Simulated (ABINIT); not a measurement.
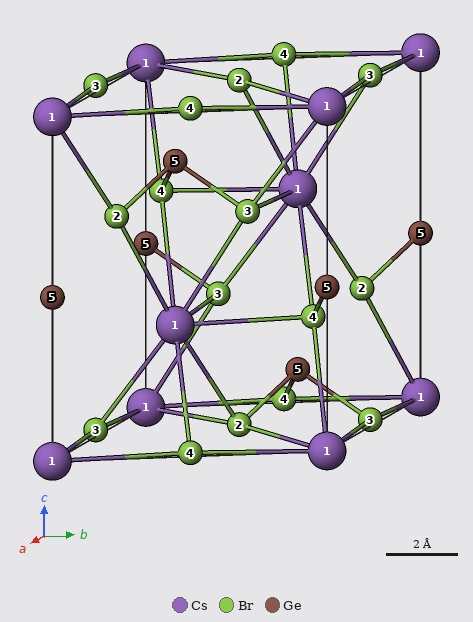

**Figure 1.** The structure as given in the input (ball-and-stick view of the cell 3 times as large as that of the calculation, set on its symmetry axes, seen slightly off an axis; atoms are numbered from 1 in the order of the input). An atom can appear more than once, as a periodic image.

## Run report: CsGeBr₃, oneshot calculation (part 1 of 4)

- system: CsGeBr₃ (R3m, 5 atoms in the cell)
- method: Kohn-Sham DFT of a periodic cell, PBEsol, PseudoDojo NC SR PBEsol v0.4.1 standard, no spin polarisation (ABINIT 10.8.3)

The structure derives from a Materials Project entry.

### Log
```
.Version 10.8.3 of ABINIT
 DATASET    1 : space group R3 m (#160); Bravais hR (rhombohedral)
================================================================================
 Values of the parameters that define the memory need for DATASET  1.
     intxc =       0    ionmov =       0      iscf =       7    lmnmax =       8
     lnmax =       8     mgfft =      60  mpssoang =       4    mqgrid =    3001
     natom =       5  nloc_mem =       1    nspden =       1   nspinor =       1
    nsppol =       1      nsym =       6    n1xccc =    2501    ntypat =       3
    occopt =       1   xclevel =       2
       mpw =       12164          nfft =      216000          nkpt =           6
================================================================================
================================================================================

 DATASET    2 : space group R3 m (#160); Bravais hR (rhombohedral)
================================================================================
 Values of the parameters that define the memory need for DATASET  2.
     intxc =       0    ionmov =       0      iscf =      -2    lmnmax =       8
     lnmax =       8     mgfft =      60  mpssoang =       4    mqgrid =    3001
     natom =       5  nloc_mem =       1    nspden =       1   nspinor =       1
    nsppol =       1      nsym =       6    n1xccc =    2501    ntypat =       3
    occopt =       1   xclevel =       2
       mpw =       12164          nfft =      216000          nkpt =           6
================================================================================
================================================================================

 DATASET    3 : space group R3 m (#160); Bravais hR (rhombohedral)
================================================================================
 Values of the parameters that define the memory need for DATASET  3.
     intxc =       0    ionmov =       0      iscf =       7    lmnmax =       8
     lnmax =       8     mgfft =      60  mpssoang =       4    mqgrid =    3001
     natom =       5  nloc_mem =       1    nspden =       1   nspinor =       1
    nsppol =       1      nsym =       6    n1xccc =    2501    ntypat =       3
    occopt =       1   xclevel =       2
       mpw =       12164          nfft =      216000          nkpt =           6
================================================================================
================================================================================

--------------------------------------------------------------------------------
------------- Echo of variables that govern the present computation ------------
--------------------------------------------------------------------------------
 -outvars: echo values of preprocessed input variables --------
            acell      1.0711423531E+01  1.0711423531E+01  1.0711423531E+01 Bohr
              amu      1.32905430E+02  7.99040000E+01  7.26100000E+01
           diemac      6.00000000E+00
             ecut1     3.50000000E+01 Hartree
             ecut2     3.50000000E+01 Hartree
             ecut3     3.50000000E+01 Hartree
         ecutsigx1     0.00000000E+00 Hartree
         ecutsigx2     0.00000000E+00 Hartree
         ecutsigx3     3.50000000E+01 Hartree
          ecutwfn1     0.00000000E+00 Hartree
          ecutwfn2     0.00000000E+00 Hartree
          ecutwfn3     3.50000000E+01 Hartree
            fftgw1         21
            fftgw2         21
            fftgw3          1
           getden1          0
           getden2          1
           getden3          1
           getwfk1          0
           getwfk2          0
           getwfk3          2
        gwcalctyp1          0
        gwcalctyp2          0
        gwcalctyp3         15
       gw_qprange1          0
       gw_qprange2          0
       gw_qprange3        -26
             iscf1          7
             iscf2         -2
             iscf3          7
              ixc     -116133
        ixc_sigma1          1
        ixc_sigma2          1
        ixc_sigma3         42
           jdtset        1    2    3
         kptrlatt        3    0    0      0    3    0      0    0    3
          kptrlen      3.21342706E+01
            natom           5
            nband1         22
            nband2         34
            nband3         30
          nbandhf          22
           nbdbuf1          0
           nbdbuf2          4
           nbdbuf3          0
           ndtset           3
            ngfft          60      60      60
             nkpt           6
           nkpthf          27
          npwsigx1          0
          npwsigx2          0
          npwsigx3      12137
            nstep1         80
            nstep2        120
            nstep3         80
             nsym           6
           ntypat           3
        optdriver1          0
        optdriver2          0
        optdriver3          4
           prtden1          1
           prtden2          0
           prtden3          1
        prtebands           0
           prteig           0
            prtwf1          0
            prtwf2          1
            prtwf3          1
            rprim      7.0026709720E-01  4.0429939710E-01  5.8836042540E-01
                      -7.0026709720E-01  4.0429939710E-01  5.8836042540E-01
                       0.0000000000E+00 -8.0859879410E-01  5.8836042540E-01
          spgroup         160
           tolvrs1     1.00000000E-12
           tolvrs2     0.00000000E+00
           tolvrs3     0.00000000E+00
           tolwfr1     0.00000000E+00
           tolwfr2     1.00000000E-12
           tolwfr3     0.00000000E+00
            typat      1  2  2  2  3
          usefock1          0
          usefock2          0
          usefock3          1
           xangst      2.3499264038E-19  7.3916065758E-13  1.3046798215E-02
                       1.8925712399E+00 -1.0926765146E+00  3.4670771051E+00
                       8.0904142116E-17  2.1853530298E+00  3.4670771051E+00
                      -1.8925712399E+00 -1.0926765146E+00  3.4670771051E+00
                       3.0630755459E-16  2.7042172370E-10  4.7731698862E+00
            xcart      4.4407173193E-19  1.3968112059E-12  2.4654875446E-02
                       3.5764413172E+00 -2.0648593568E+00  6.5518261861E+00
                       1.5288667105E-16  4.1297187147E+00  6.5518261861E+00
                      -3.5764413172E+00 -2.0648593568E+00  6.5518261861E+00
                       5.7883738848E-16  5.1102299629E-10  9.0199838373E+00
             xred      1.3040400000E-03  1.3040400000E-03  1.3040400000E-03
                       5.0547246000E-01  2.8668130000E-02  5.0547246000E-01
                       5.0547246000E-01  5.0547246000E-01  2.8668130000E-02
                       2.8668130000E-02  5.0547246000E-01  5.0547246000E-01
                       4.7708291000E-01  4.7708291000E-01  4.7708291000E-01
            znucl       55.00000   35.00000   32.00000

================================================================================

 chkinp: Checking input parameters for consistency, jdtset=   1.

 chkinp: Checking input parameters for consistency, jdtset=   2.

 chkinp: Checking input parameters for consistency, jdtset=   3.

================================================================================
== DATASET  1 ==================================================================

--- !DatasetInfo
iteration_state: {dtset: 1, }
dimensions: {natom: 5, nkpt: 6, mband: 22, nsppol: 1, nspinor: 1, nspden: 1, mpw: 12164, }
cutoff_energies: {ecut:  35.0, pawecutdg:  -1.0, }
electrons: {nelect:   4.40000000E+01, charge:   0.00000000E+00, occopt:   1.00000000E+00, tsmear:   1.00000000E-02, }
meta: {optdriver: 0, ionmov: 0, optcell: 0, iscf: 7, paral_kgb: 0, }
...

 Real(R)+Recip(G) space primitive vectors, cartesian coordinates (Bohr,Bohr^-1):
 R(1)=  7.5008575  4.3306221  6.3021777  G(1)=  0.0666590  0.0384856  0.0528918
 R(2)= -7.5008575  4.3306221  6.3021777  G(2)= -0.0666590  0.0384856  0.0528918
 R(3)=  0.0000000 -8.6612442  6.3021777  G(3)=  0.0000000 -0.0769712  0.0528918
 Unit cell volume ucvol=  1.2282962E+03 bohr^3
 Angles (23,13,12)=  8.88968743E+01  8.88968743E+01  8.88968743E+01 degrees

 getcut: wavevector=  0.0000  0.0000  0.0000  ngfft=  60  60  60
         ecut(hartree)=     35.000   => boxcut(ratio)=   2.10373

--- Pseudopotential description ------------------------------------------------
- pspini: atom type   1  psp file is ./Cs.upf
  55.00000   9.00000  180301                  znucl, zion, pspdat
12 -116133 3 -1 2384                          pspcod,pspxc,lmax,lloc,mmax
     nproj     2     2     2     2

- pspini: atom type   2  psp file is ./Br.upf
  35.00000   7.00000  180301                  znucl, zion, pspdat
12 -116133 2 -1 1098                          pspcod,pspxc,lmax,lloc,mmax
     nproj     2     2     2     0

- pspini: atom type   3  psp file is ./Ge.upf
  32.00000  14.00000  180301                  znucl, zion, pspdat
12 -116133 2 -1 1560                          pspcod,pspxc,lmax,lloc,mmax
     nproj     2     2     2     0

   3.77696522E+03                                ecore*ucvol(ha*bohr**3)
--------------------------------------------------------------------------------

================================================================================

--- !BeginCycle
iteration_state: {dtset: 1, }
solver: {iscf: 7, nstep: 80, nline: 4, wfoptalg: 0, }
tolerances: {tolvrs: 1.00E-12, }
...

     iter   Etot(hartree)      deltaE(h)  residm     vres2
 ETOT  1  -149.64029278781    -1.496E+02 6.132E-01 2.060E+04
 ETOT  2  -152.43772274003    -2.797E+00 1.191E-01 5.934E+04
 ETOT  3  -158.47676614193    -6.039E+00 6.132E-02 8.234E+03
 ETOT  4  -159.77134094941    -1.295E+00 4.311E-02 1.048E+03
 ETOT  5  -159.75160090290     1.974E-02 1.371E-03 1.400E+03
 ETOT  6  -159.75422649666    -2.626E-03 5.088E-06 1.347E+03
 ETOT  7  -159.82856587171    -7.434E-02 1.917E-04 1.100E+03
 ETOT  8  -159.85958018544    -3.101E-02 2.858E-05 8.028E+02
 ETOT  9  -159.87195811518    -1.238E-02 1.524E-05 6.465E+02
 ETOT 10  -159.92013482554    -4.818E-02 3.008E-04 9.922E+01
 ETOT 11  -159.92797995780    -7.845E-03 2.455E-04 2.581E+00
 ETOT 12  -159.92819514406    -2.152E-04 8.132E-06 8.114E-03
 ETOT 13  -159.92819674167    -1.598E-06 4.124E-08 4.854E-04
 ETOT 14  -159.92819685385    -1.122E-07 8.149E-09 8.440E-05
 ETOT 15  -159.92819687553    -2.168E-08 1.047E-09 1.026E-05
 ETOT 16  -159.92819687876    -3.230E-09 2.199E-10 1.440E-06
 ETOT 17  -159.92819687932    -5.652E-10 4.269E-11 2.995E-07
 ETOT 18  -159.92819687944    -1.227E-10 8.644E-12 1.973E-08
 ETOT 19  -159.92819687946    -1.793E-11 1.666E-12 8.631E-09
 ETOT 20  -159.92819687946     5.969E-13 3.245E-13 6.694E-10
 ETOT 21  -159.92819687947    -7.077E-12 6.971E-14 7.102E-11
 ETOT 22  -159.92819687946     3.013E-12 1.199E-14 1.657E-10
 ETOT 23  -159.92819687947    -7.304E-12 2.862E-15 1.942E-11
 ETOT 24  -159.92819687946     8.839E-12 5.178E-16 2.526E-11
 ETOT 25  -159.92819687947    -6.224E-12 9.933E-17 1.935E-11
 ETOT 26  -159.92819687947     7.105E-13 2.299E-17 1.338E-11
 ETOT 27  -159.92819687946     8.555E-12 8.068E-18 3.215E-11
 ETOT 28  -159.92819687946     1.506E-12 1.181E-16 2.195E-10
 ETOT 29  -159.92819687946    -5.002E-12 3.014E-18 1.792E-10
 ETOT 30  -159.92819687946     3.411E-13 2.271E-16 7.119E-13

 At SCF step   30       vres2   =  7.12E-13 < tolvrs=  1.00E-12 =>converged.

 Cartesian components of stress tensor (hartree/bohr^3)
  sigma(1 1)=  4.03343245E-05  sigma(3 2)= -1.44115936E-13
  sigma(2 2)=  4.03343246E-05  sigma(3 1)=  0.00000000E+00
  sigma(3 3)=  4.16367816E-05  sigma(2 1)=  0.00000000E+00

--- !ResultsGS
iteration_state: {dtset: 1, }
comment   : Summary of ground state results
lattice_vectors:
- [  7.5008575,   4.3306221,   6.3021777, ]
- [ -7.5008575,   4.3306221,   6.3021777, ]
- [  0.0000000,  -8.6612442,   6.3021777, ]
lattice_lengths: [  10.71142,   10.71142,   10.71142, ]
lattice_angles: [ 88.897,  88.897,  88.897, ] # degrees, (23, 13, 12)
lattice_volume:   1.2282962E+03
convergence: {deltae:  3.411E-13, res2:  7.119E-13, residm:  2.271E-16, diffor: null, }
etotal    :  -1.59928197E+02
entropy   :   0.00000000E+00
fermie    :   3.57252865E-02
cartesian_stress_tensor: # hartree/bohr^3
- [  4.03343245E-05,   0.00000000E+00,   0.00000000E+00, ]
- [  0.00000000E+00,   4.03343246E-05,  -1.44115936E-13, ]
- [  0.00000000E+00,  -1.44115936E-13,   4.16367816E-05, ]
pressure_GPa:  -1.1995E+00
xred      :
- [  1.3040E-03,   1.3040E-03,   1.3040E-03, Cs]
- [  5.0547E-01,   2.8668E-02,   5.0547E-01, Br]
- [  5.0547E-01,   5.0547E-01,   2.8668E-02, Br]
- [  2.8668E-02,   5.0547E-01,   5.0547E-01, Br]
- [  4.7708E-01,   4.7708E-01,   4.7708E-01, Ge]
cartesian_forces: # hartree/bohr
- [ -2.42071606E-20,  -3.54145294E-20,  -4.31148562E-05, ]
- [  2.00441460E-03,  -1.15724931E-03,  -1.76275580E-03, ]
- [  2.89801644E-20,   2.31449861E-03,  -1.76275580E-03, ]
- [ -2.00441460E-03,  -1.15724931E-03,  -1.76275580E-03, ]
- [  7.20651134E-20,   1.32378119E-19,   5.33138226E-03, ]
force_length_stats: {min:   4.31148562E-05, max:   5.33138226E-03, mean:   2.82049854E-03, }
...

 Integrated electronic density in atomic spheres:
 ------------------------------------------------
 Atom  Sphere_radius  Integrated_density
    1        2.00000          4.47191339
    2        2.00000          4.20525154
    3        2.00000          4.20525154
    4        2.00000          4.20525154
    5        2.00000         11.40407851
================================================================================

 ----iterations are completed or convergence reached----

 Mean square residual over all n,k,spin=   68.183E-18; max=  22.708E-17
 reduced coordinates (array xred) for    5 atoms
       0.001304040000      0.001304040000      0.001304040000
       0.505472460000      0.028668130000      0.505472460000
       0.505472460000      0.505472460000      0.028668130000
       0.028668130000      0.505472460000      0.505472460000
       0.477082910000      0.477082910000      0.477082910000
 rms dE/dt=  2.0504E-02; max dE/dt=  3.1158E-02; dE/dt below (all hartree)
    1       0.000273955723      0.000273955723      0.000273955723
    2       0.001088219762      0.031157876125      0.001088219762
    3       0.001088219762      0.001088219762      0.031157876125
    4       0.031157876125      0.001088219762      0.001088219762
    5      -0.033597080184     -0.033597080184     -0.033597080184

 cartesian coordinates (angstrom) at end:
    1      0.00000000000000     0.00000000000074     0.01304679821458
    2      1.89257123989586    -1.09267651460072     3.46707710514745
    3      0.00000000000000     2.18535302979072     3.46707710514745
    4     -1.89257123989586    -1.09267651460072     3.46707710514745
    5      0.00000000000000     0.00000000027042     4.77316988619407

 cartesian forces (hartree/bohr) at end:
    1     -0.00000000000000    -0.00000000000000    -0.00004311485622
    2      0.00200441459597    -0.00115724930657    -0.00176275580134
    3      0.00000000000000     0.00231449861314    -0.00176275580153
    4     -0.00200441459597    -0.00115724930657    -0.00176275580134
    5      0.00000000000000     0.00000000000000     0.00533138226042
 frms,max,avg= 1.8941688E-03 5.3313823E-03   0.000E+00  0.000E+00 -3.552E-07 h/b

 cartesian forces (eV/Angstrom) at end:
    1     -0.00000000000000    -0.00000000000000    -0.00221705504718
    2      0.10307114267430    -0.05950815196963    -0.09064454782208
    3      0.00000000000000     0.11901630393926    -0.09064454783220
    4     -0.10307114267430    -0.05950815196963    -0.09064454782208
    5      0.00000000000000     0.00000000000000     0.27415069852355
 frms,max,avg= 9.7402076E-02 2.7415070E-01   0.000E+00  0.000E+00 -1.826E-05 e/A
 length scales= 10.711423531400 10.711423531400 10.711423531400 bohr
              =  5.668241225302  5.668241225302  5.668241225302 angstroms
 Fermi (or HOMO) energy (hartree) =   0.03573   Average Vxc (hartree)=  -0.30182
 Eigenvalues (hartree) for nkpt=   6  k points:
 kpt#   1, nband= 22, wtk=  0.03704, kpt=  0.0000  0.0000  0.0000 (reduced coord)
  -0.83683   -0.83683   -0.83605   -0.83605   -0.83563   -0.70951   -0.48590   -0.46008
  -0.46008   -0.22441   -0.22441   -0.22437   -0.18981   -0.09885   -0.09885   -0.07728
  -0.01292   -0.01292   -0.00784   -0.00310   -0.00310   -0.00125
 prteigrs : prtvol=0 or 1, do not print more k-points.

--- !EnergyTerms
iteration_state     : {dtset: 1, }
comment             : Components of total free energy in Hartree
kinetic             :  8.52492857602046E+01
hartree             :  4.89445596273824E+01
xc                  : -4.38190665839450E+01
Ewald energy        : -8.53838056494124E+01
psp_core            :  3.07496298522482E+00
local_psp           : -1.30761923030008E+02
non_local_psp       : -3.72322099889102E+01
total_energy        : -1.59928196879464E+02
total_energy_eV     : -4.35186793691038E+03
band_energy         : -1.48796873596171E+01
...

 Cartesian components of stress tensor (hartree/bohr^3)
  sigma(1 1)=  4.03343245E-05  sigma(3 2)= -1.44115936E-13
  sigma(2 2)=  4.03343246E-05  sigma(3 1)=  0.00000000E+00
  sigma(3 3)=  4.16367816E-05  sigma(2 1)=  0.00000000E+00
```

Timing: the ABINIT run behind this (5 atoms in its input) took 8.4 min of wall time on one thread of Arm Neoverse V1. Launch command: `abinit run.abi > log 2>&1`. The host was shared with other jobs, which can slow a run.
